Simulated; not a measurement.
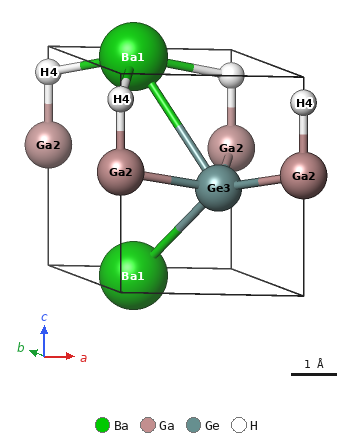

**Figure 1.** The structure (ball-and-stick view of the cell of the calculation, seen slightly off an axis; atoms are numbered from 1 in the order of the input). An atom can appear more than once, as a periodic image.

**BaGaGeH: one change and its effect**

System: BaGaGeH (P3m1, 4 atoms in the cell).
Method of run 1: DFT r2SCAN, scalar-relativistic, plane waves, PAW, no spin polarisation.

The structure derives from an entry of the Crystallography Open Database. Text and figures count atoms from 1; the logs count them from 0 in places.

## Input, run 1
```yaml
crystal:
  lattice:
    - [4.1570083703, 0.0, 0.0]
    - [-2.0785041851, 3.6000748524, 0.0]
    - [0.0, 0.0, 5.005265]
  atoms:
    - { symbol: Ba, position: [0.3333333333, 0.6666666667, 0.0] }
    - { symbol: Ga, position: [0.0, 0.0, 0.5506] }
    - { symbol: Ge, position: [0.6666666667, 0.3333333333, 0.4463] }
    - { symbol: H, position: [0.0, 0.0, 0.883] }
basis:
  ecutwfc: 500
kpoints:
  mp_grid: { grid: [12, 12, 6] }
hamiltonian:
  xc: r2scan
scf:
  occupations: { method: gaussian, width: 0.03 }
output:
  forces: true
  stress: true
  eigenvalues: true
```

Command:
```bash
dft run input.yaml --threads 1 --pin off --max-ram 2560MiB --backend cpu --events-out ev --progress --plain --runs-dir out
```

Hardware: 1 thread of Arm Neoverse V1, 24 GiB of memory available, shared host.

## Output, shortened to warnings, some set-up lines, iterations and results (run 1)
```
Basis set: ecut = 500 eV, 1885 PW (Γ), exchange–correlation on 128×128×160 points (64 copies of the dense FFT grid, shifted against one another)
Symmetry: 6 space group operations
k-points: 100 of 864 (time reversal used)
Initial density: superposition of atomic densities (neutral atoms: chi_scale 0, normalization atom), corrected by the library's trained network
[...]
SCF iter   1: F=—  HF=-14075.713739 eV  |F-HF|=—  |Δ(HF+E_count)|=         —  Δρ=7.36e-3  dr2=5.72e-2  dr2_τ=1.28e-2  ethr=1.77e-3  ⟨swp⟩=7.7  Hψ=12040  notcnv=0
SCF iter   2: F=—  HF=-14075.799258 eV  |F-HF|=—  |Δ(HF+E_count)|=   8.55e-2  Δρ=2.83e-3  dr2=1.05e-2  dr2_τ=2.65e-4  ethr=1.50e-4  ⟨swp⟩=3.0  Hψ=5737  notcnv=0
SCF iter   3: F=—  HF=-14075.797599 eV  |F-HF|=—  |Δ(HF+E_count)|=   1.66e-3  Δρ=1.75e-3  dr2=2.82e-3  dr2_τ=8.37e-5  ethr=2.77e-5  ⟨swp⟩=2.5  Hψ=4051  notcnv=0
SCF iter   4: F=—  HF=-14075.797511 eV  |F-HF|=—  |Δ(HF+E_count)|=   8.75e-5  Δρ=4.29e-4  dr2=8.57e-5  dr2_τ=5.27e-6  ethr=7.42e-6  ⟨swp⟩=3.2  Hψ=4613  notcnv=0
SCF iter   5: F=—  HF=-14075.797536 eV  |F-HF|=—  |Δ(HF+E_count)|=   2.49e-5  Δρ=1.80e-4  dr2=2.14e-5  dr2_τ=5.60e-7  ethr=2.25e-7  ⟨swp⟩=2.0  Hψ=4101  notcnv=0
SCF iter   6: F=—  HF=-14075.797542 eV  |F-HF|=—  |Δ(HF+E_count)|=   5.85e-6  Δρ=5.19e-5  dr2=2.04e-6  dr2_τ=4.22e-8  ethr=5.62e-8  ⟨swp⟩=2.0  Hψ=4104  notcnv=0
SCF iter   7: F=-14075.797543 eV  HF=-14075.797543 eV  |F-HF|=1.65e-8  |Δ(HF+E_count)|=   1.27e-6  Δρ=8.60e-6  dr2=4.02e-8  dr2_τ=4.49e-9  ethr=2.63e-10  ⟨swp⟩=3.5  Hψ=11451  …
SCF 1 converged in 7 iterations: F = -14075.797543 eV  dr2 = 4.02e-8
SCF converged after 7 iterations
Free energy (F): -14075.797543 eV
Harris-Foulkes:  -14075.797543 eV  (|F-HF|=1.65e-8)
Internal energy: -14075.797543 eV  (E = F + TS)
E sigma→0 (E₀):  -14075.797543 eV
Fermi energy:    10.397384 eV
--- Per-component energies (eV) ---
  E_band       = -188.592354
  E_kinetic    = 416.063048
  E_local      = -4932.176028  (includes V_loc(G=0)·N_el)
  E_nonlocal   = 902.989166
  E_hartree    = 2243.209587
  E_xc         = -301.950236
  E_vxc        = -293.349374  (∫ρ·V_xc dr)
  E_paw        = -9288.264852  (= ΣΔE_a)
  E_vpaw       = -783.280656  (= ΣTr[D̂ρ^β])
  E_aug_tail   = -0.000489  (compensation charges beyond the density's cutoff)
  E_vtau       = 14.733163  (kinetic-family band-sum trace: ∫τ·v_τ [+ j·A + Jᵃ·Aᵃ] dr)
  E_ewald      = -3113.999319
  E_core_change = -1.668420  (= ΣΔE_core)
  E_smearing   = -0.000000  (= −TS)
  E_closure    = -0.000000  (closes the sum)
  Σ components = -14075.797543   (vs F -14075.797543, Δ=0.00e0)
--- Forces (eV/Å), atoms counted from 1 ---
  atom   1  Ba    -0.00000000    -0.00000000     0.05223786
  atom   2  Ga     0.00000000     0.00000000    -0.32353698
  atom   3  Ge    -0.00000000    -0.00000000     0.11528574
  atom   4  H     -0.00000000    -0.00000000     0.15592131
  max |Σ_I F_I| component: 9.21e-5 eV/Å
--- Stress (GPa, compression-positive) ---
        9.287464       0.000000      -0.000000
        0.000000       9.287464      -0.000000
       -0.000000      -0.000000       7.502086
  P = ⅓ Tr σ = 8.6923 GPa (86.923 kbar)
```

The input of run 2 differs as follows (lines with − go, lines with + come):
```diff
-    - [0.0, 0.0, 5.005265]
+    - [0.0, 0.0, 5.532135]
```

Predict how the results change.

With the same functional and potentials, run 2 lies 23.3 meV per atom lower. The gap on the mesh goes from 0.81 to 0.60 eV. The pressure goes from 8.69 to 2.70 GPa. The largest force goes from 0.324 to 0.360 eV/Å. The volume per atom goes from 18.73 to 20.70 Å³. The SCF takes 8 iterations against 7. The plane waves at Γ go from 1885 to 2103.

## Output, shortened to warnings, some set-up lines, iterations and results (run 2)
```
Basis set: ecut = 500 eV, 2103 PW (Γ), exchange–correlation on 128×128×180 points (64 copies of the dense FFT grid, shifted against one another)
Symmetry: 6 space group operations
k-points: 100 of 864 (time reversal used)
Initial density: superposition of atomic densities (neutral atoms: chi_scale 0, normalization atom), corrected by the library's trained network
[...]
SCF iter   1: F=—  HF=-14075.835297 eV  |F-HF|=—  |Δ(HF+E_count)|=         —  Δρ=7.07e-3  dr2=7.64e-2  dr2_τ=9.25e-3  ethr=1.77e-3  ⟨swp⟩=7.9  Hψ=12181  notcnv=0
SCF iter   2: F=—  HF=-14075.893462 eV  |F-HF|=—  |Δ(HF+E_count)|=   5.82e-2  Δρ=2.68e-3  dr2=1.42e-2  dr2_τ=2.78e-4  ethr=2.01e-4  ⟨swp⟩=3.0  Hψ=5697  notcnv=0
SCF iter   3: F=—  HF=-14075.890972 eV  |F-HF|=—  |Δ(HF+E_count)|=   2.49e-3  Δρ=1.67e-3  dr2=3.36e-3  dr2_τ=9.14e-5  ethr=3.75e-5  ⟨swp⟩=3.0  Hψ=4204  notcnv=0
SCF iter   4: F=—  HF=-14075.890782 eV  |F-HF|=—  |Δ(HF+E_count)|=   1.90e-4  Δρ=4.82e-4  dr2=1.73e-4  dr2_τ=6.50e-6  ethr=8.85e-6  ⟨swp⟩=2.4  Hψ=3830  notcnv=0
SCF iter   5: F=—  HF=-14075.890852 eV  |F-HF|=—  |Δ(HF+E_count)|=   6.99e-5  Δρ=1.93e-4  dr2=3.34e-5  dr2_τ=5.37e-7  ethr=4.56e-7  ⟨swp⟩=2.0  Hψ=4091  notcnv=0
SCF iter   6: F=—  HF=-14075.890852 eV  |F-HF|=—  |Δ(HF+E_count)|=   1.05e-7  Δρ=4.96e-5  dr2=2.91e-6  dr2_τ=7.01e-8  ethr=8.79e-8  ⟨swp⟩=2.0  Hψ=4100  notcnv=0
SCF iter   7: F=—  HF=-14075.890854 eV  |F-HF|=—  |Δ(HF+E_count)|=   1.34e-6  Δρ=1.33e-5  dr2=1.21e-7  dr2_τ=1.03e-8  ethr=7.65e-9  ⟨swp⟩=2.0  Hψ=3507  notcnv=0
SCF iter   8: F=-14075.890854 eV  HF=-14075.890854 eV  |F-HF|=5.54e-9  |Δ(HF+E_count)|=   1.06e-7  Δρ=3.37e-6  dr2=9.56e-9  dr2_τ=1.64e-10  ethr=2.63e-10  ⟨swp⟩=5.3  Hψ=10699 …
SCF 1 converged in 8 iterations: F = -14075.890854 eV  dr2 = 9.56e-9
SCF converged after 8 iterations
Free energy (F): -14075.890854 eV
Harris-Foulkes:  -14075.890854 eV  (|F-HF|=5.54e-9)
Internal energy: -14075.890854 eV  (E = F + TS)
E sigma→0 (E₀):  -14075.890854 eV
Fermi energy:    9.478707 eV
--- Per-component energies (eV) ---
  E_band       = -231.639706
  E_kinetic    = 411.641390
  E_local      = -5192.829190  (includes V_loc(G=0)·N_el)
  E_nonlocal   = 902.553505
  E_hartree    = 2353.199174
  E_xc         = -299.858601
  E_vxc        = -290.503294  (∫ρ·V_xc dr)
  E_paw        = -9288.377343  (= ΣΔE_a)
  E_vpaw       = -783.615770  (= ΣTr[D̂ρ^β])
  E_aug_tail   = -0.000453  (compensation charges beyond the density's cutoff)
  E_vtau       = 14.715930  (kinetic-family band-sum trace: ∫τ·v_τ [+ j·A + Jᵃ·Aᵃ] dr)
  E_ewald      = -2960.550916
  E_core_change = -1.668420  (= ΣΔE_core)
  E_smearing   = -0.000000  (= −TS)
  E_closure    = -0.000000  (closes the sum)
  Σ components = -14075.890854   (vs F -14075.890854, Δ=0.00e0)
--- Forces (eV/Å), atoms counted from 1 ---
  atom   1  Ba    -0.00000000    -0.00000000    -0.02705874
  atom   2  Ga     0.00000000     0.00000000     0.13624886
  atom   3  Ge    -0.00000000    -0.00000000     0.25047996
  atom   4  H     -0.00000000    -0.00000000    -0.35968596
  max |Σ_I F_I| component: 1.59e-5 eV/Å
--- Stress (GPa, compression-positive) ---
        5.368280       0.000000       0.000000
        0.000000       5.368280       0.000000
        0.000000       0.000000      -2.630310
  P = ⅓ Tr σ = 2.7021 GPa (27.021 kbar)
```

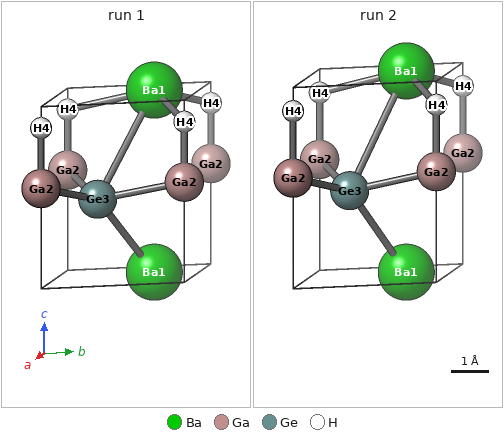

**Figure 2.** The two input geometries at one scale (ball-and-stick view of the cell of the calculation, seen slightly off an axis). No atom moves by more than 0.005 Å relative to the cell. Cell: a = b stay at 4.157 Å, c 5.005 → 5.532 Å (+10.5 %). Volume +10.5 %. Among the contacts that change: Ba1–Ge3 3.666 → 3.891 Å, Ga2–H4 1.664 → 1.839 Å, Ba1–H4 2.470 → 2.486 Å, Ga2–Ge3 2.456 → 2.468 Å.

## The two runs side by side

| quantity | run 1 | run 2 |
| --- | --- | --- |
| outcome | converged | converged |
| free energy per atom (eV) | −3518.9494 | −3518.9727 |
| gap on the mesh (eV) | 0.81 | 0.60 |
| pressure (GPa) | 8.69 | 2.70 |
| volume per atom (Å³) | 18.73 | 20.70 |
| largest force (eV/Å) | 0.324 | 0.360 |
| SCF iterations | 7 | 8 |
| irreducible k-points | 100 | 100 |
| plane waves at Γ | 1885 | 2103 |
| wall time (shared host) | 50 s | 58 s |

For run 1: The cell is under a pressure of 8.7 GPa at this level, so it is not at its equilibrium volume.
